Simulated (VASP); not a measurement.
# WSi₂: electron bands

WSi₂ in the tetragonal space group I4/mmm, a = 3.187 Å and c = 7.773 Å. The plot shows bands taken from an LDA calculation with spin–orbit coupling by VASP (8 × 8 × 8 k-points). Zero is the Fermi level.

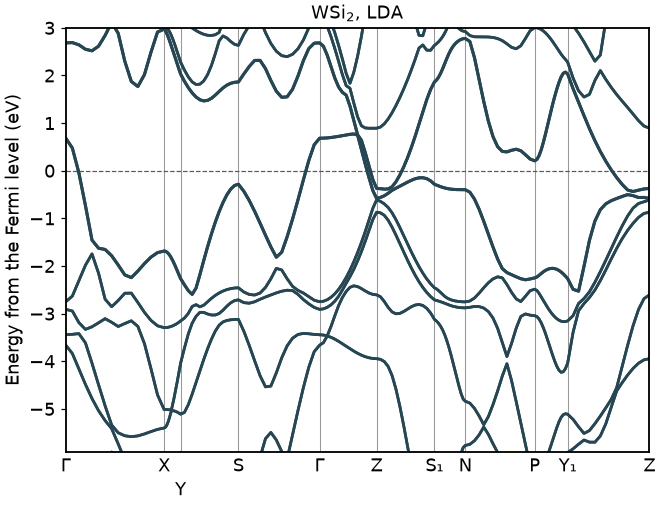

There is no gap: two bands pass through the Fermi level on the path, each holding both spins. The lowest of them runs from −2.60 eV between Y and S (about 20 % of the way from Y) to 0.77 eV between Z and Γ (about 40 % of the way from Z). Another, higher up, runs from −0.44 eV between Z and Y₁ (about 20 % of the way from Z) to 3.11 eV between Γ and X (about 47 % of the way from Γ).

Cost of the run (VASP, SCF and bands, LDA, spin-orbit, Si2W, 3 atoms, k-mesh 8×8×8, cutoff 400 eV): 2.5 min of wall time on 2 MPI ranks of AMD EPYC 7R43 (Zen 3), shared host.
